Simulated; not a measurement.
# The cluster GaSb2: the relaxed shape and its frontier levels

Aim: characterise the cluster GaSb2 as a doublet: its structure, frontier levels and distribution of charge and spin.

Method: UKS PBE0-D4/def2-TZVP; program: unnamed code, Gaussian basis.

Plan: a search for the lowest solution at PBE0-D4/def2-SVP; a single point at PBE0-D4/def2-TZVP.

5 further runs of the same task are left out: 5 set aside as unsound or not needed. Runs told in other sessions of the task aren't counted.

### 1 The relaxed structure

The geometry is that of the doublet, from an earlier relaxation (r2SCAN-D4/def2-TZVP). At that level it is the lowest of the isomers that a small search found.

3 atoms, charge 0, spin multiplicity 2.

Atoms are counted from 1 here; the program's logs count them from 0.

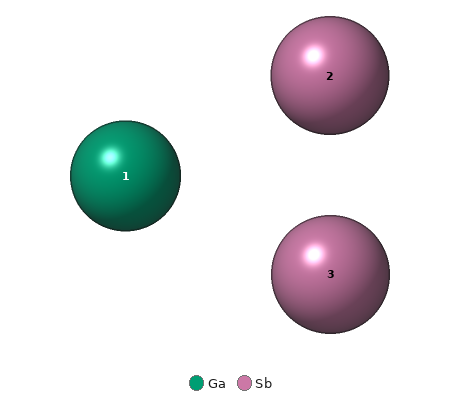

The geometry (gallium teal, antimony pink); atoms are numbered from 1 in the order of the file.

Sb takes a core potential in the def2 sets. No spin-orbit coupling is included.

Bonds by kind at the end (by distance):

```
 bond  count  shortest (Å)  longest (Å)
Ga–Sb      2         2.933        2.935
Sb–Sb      1         2.566        2.566
```

### 2 Searching for the lowest solution, PBE0-D4/def2-SVP

start.molden holds the orbitals of an earlier run on this state, given as this run's starting guess.

in.yaml reads:

```yaml
crystal:
  periodic: [false, false, false]
  atoms:
    - {symbol: Ga, position_ang: [-0.898212, 0.566383, 1.402448]}
    - {symbol: Sb, position_ang: [0.494321, 0.914997, -1.157248]}
    - {symbol: Sb, position_ang: [0.403881, -1.481370, -0.245201]}
basis:
  gaussian: {orbitals: def2-SVP, initial_orbitals: start.molden}
magnetization: {spin_polarized: true, initial_magnetization: 1}
hamiltonian: {xc: pbe0, dispersion: d4}
output: {orbitals: {seedname: orbitals}}
```

The run is started by

```console
> dft run in.yaml --threads 4 --pin off --events-out ev --progress --plain --max-ram 3916MiB
```

Output:

```text
Functional definition: PBE0
  name "PBE0"
  cite "Adamo & Barone, J. Chem. Phys. 110, 6158 (1999) doi:10.1063/1.478522"
  cite "Perdew, Burke & Ernzerhof, Phys. Rev. Lett. 77, 3865 (1996) doi:10.1103/PhysRevLett.77.3865"
  parent pbe
  parameter a = 0.25
  parameter kappa = 0.804
  parameter beta = 0.06672455060314922
  exchange = (1 - a)*pbe_x(kappa = kappa, mu = beta*pi^2/3) + a*exact_x
  correlation = pbe_c(beta = beta)
987 factors; integrals over basis functions are off by at most 2.4e-4 eV
mean field evaluation 1: about -65418.8498 eV, gradient 1.1e2 eV
mean field evaluation 2: about -65427.7372 eV, gradient 1.3e1 eV
mean field evaluation 4: about -65439.3207 eV, gradient 4.6e0 eV
mean field evaluation 8: about -65440.8270 eV, gradient 2.8e-1 eV
mean field evaluation 16: about -65440.2894 eV, gradient 1.1e1 eV
mean field evaluation 32: about -65440.8312 eV, gradient 6.5e-5 eV
mean field -65440.83116157 eV, -2404.9061877991 hartree, gradient 1.9e-5 eV, S^2 0.755308; 7 other end points of the search recorded, 0 dependent functions left out
reference -65440.83118235 eV, -2404.9061885630 hartree; 39, 38 occupied and 45, 46 virtual orbitals, 987 factors
Total energy: -65440.95997135 eV, -2404.9109214711 hartree
```

Run time: 4.4 s. Hardware: 4 threads of Arm Neoverse V2, shared host.

HOMO -5.58 eV, LUMO -3.46 eV (over both spins); ⟨S²⟩ 0.755 (pure: 0.75).

### 3 Single point, PBE0-D4/def2-TZVP

Changes to in.yaml since step 2:

```diff
@@ -7,5 +7,6 @@
 basis:
-  gaussian: {orbitals: def2-SVP, initial_orbitals: start.molden}
+  gaussian: {orbitals: def2-TZVP, initial_orbitals: start.molden}
 magnetization: {spin_polarized: true, initial_magnetization: 1}
 hamiltonian: {xc: pbe0, dispersion: d4}
+scf: {omitted_lower_state_checks: [starts]}
 output: {orbitals: {seedname: orbitals}}
```

Same command.

Output, shortened:

```text
Functional definition: PBE0
  name "PBE0"
  cite "Adamo & Barone, J. Chem. Phys. 110, 6158 (1999) doi:10.1063/1.478522"
  cite "Perdew, Burke & Ernzerhof, Phys. Rev. Lett. 77, 3865 (1996) doi:10.1103/PhysRevLett.77.3865"
  parent pbe
[...]
1253 factors; integrals over basis functions are off by at most 6.0e-4 eV
[...]
mean field -65447.91606290 eV, -2405.1665531206 hartree, gradient 1.6e-5 eV, S^2 0.756908; 0 other end points of the search recorded, 0 dependent functions left out
reference -65447.91608622 eV, -2405.1665539776 hartree; 39, 38 occupied and 109, 110 virtual orbitals, 1253 factors
Total energy: -65448.04487521 eV, -2405.1712868857 hartree
Checks for a lower state left out: starts
```

It took 6 s on 4 threads of Arm Neoverse V2, shared host; peak memory 0.55 GiB.

From the report: HOMO -5.59 eV, LUMO -3.43 eV (over both spins); ⟨S²⟩ 0.757 (pure: 0.75).

Mulliken charges, from this run's orbitals:

```
atom  value (e)
 Ga1       0.18
 Sb2      -0.09
 Sb3      -0.09
```

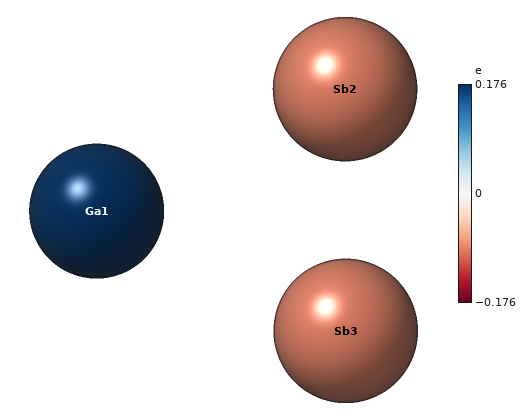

Mulliken charges, from this run's orbitals, as colours on the atoms.

Mulliken spin populations:

```
atom  value (e)
 Ga1       0.25
 Sb2       0.38
 Sb3       0.37
```

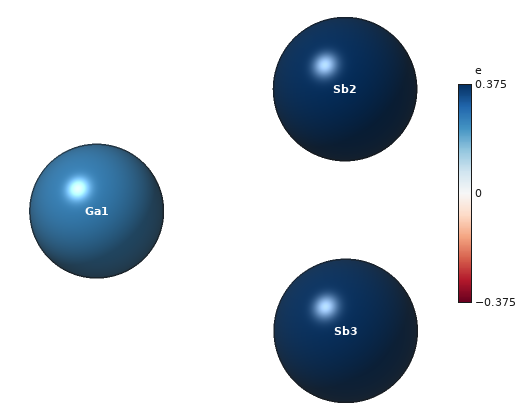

Mulliken spin populations, as colours on the atoms.

Largest Mayer bond orders: Sb2–Sb3 2.21; Ga1–Sb3 0.65; Ga1–Sb2 0.65.

The fields below are evaluated on a grid from the run's orbitals.

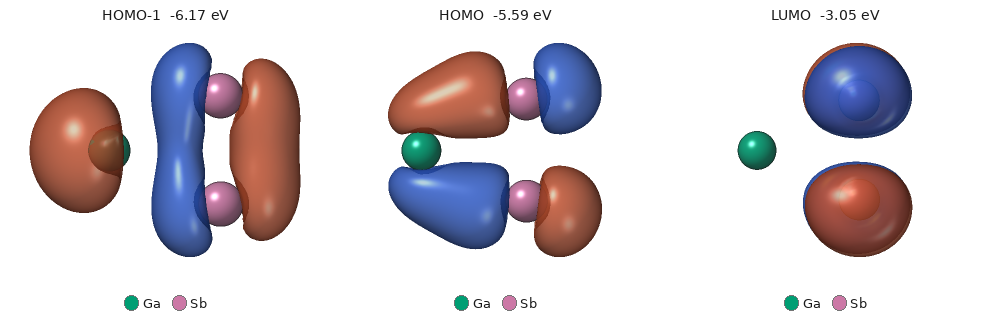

PBE0-D4/def2-TZVP orbitals (alpha spin) near the gap, drawn at the value that encloses 70 % of each; the two colours are the two signs.

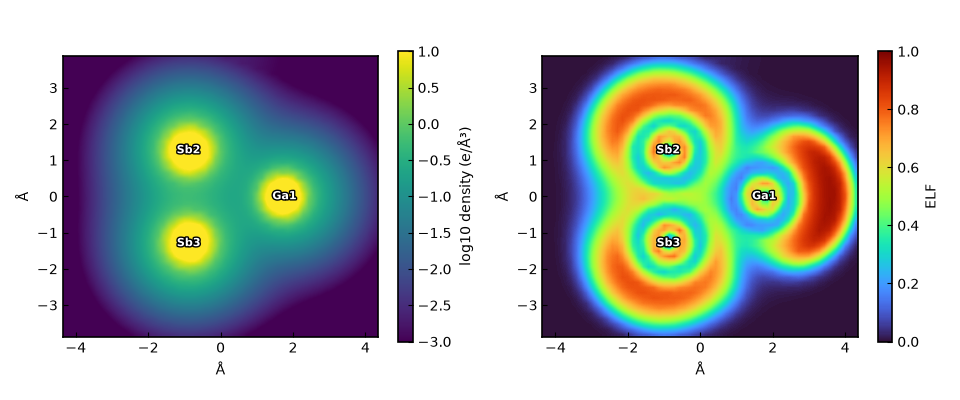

Density (left) and ELF (right) in a plane through or near 3 of the atoms.

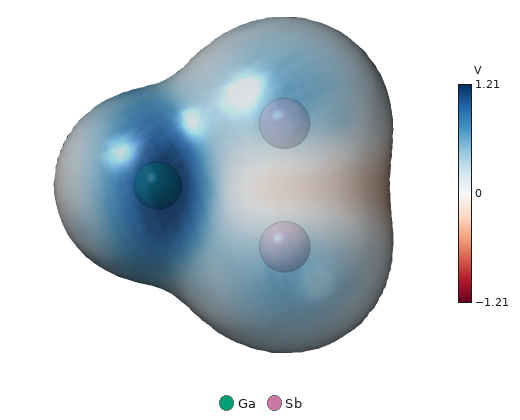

Electrostatic potential on the surface of density 0.002 e/bohr³; red is low, blue high. It runs from -0.28 V near Sb3 to 1.21 V near Ga1.

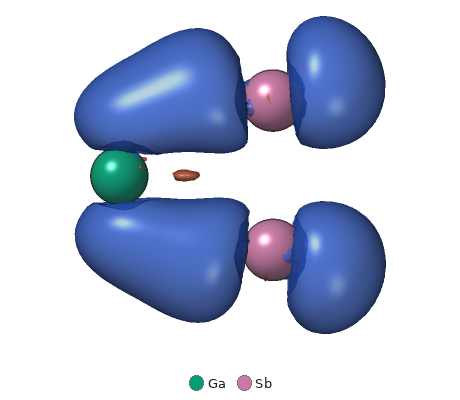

Spin density at ±0.01 e/Å³ (alpha excess blue, beta excess red).

### 4 Summary of results

```
                                         quantity                            value
                                      point group                              C2v
                                   commonest bond  Ga–Sb, 2 of mean length 2.934 Å
HOMO, LUMO at PBE0-D4/def2-TZVP (over both spins)                  -5.59, -3.43 eV
                                             ⟨S²⟩                            0.757
```

**Reading.** No usable vibrations, so a minimum isn't proven. The alpha HOMO lies nearest to Sb2, Sb3 about 35 % each; Ga1 31 % and the alpha LUMO to Sb2, Sb3 about 49 % each (shares on a coarse grid); over both spins the LUMO of beta spin, not drawn, take the frontier's place. Whether this spin is the lowest isn't tested here.
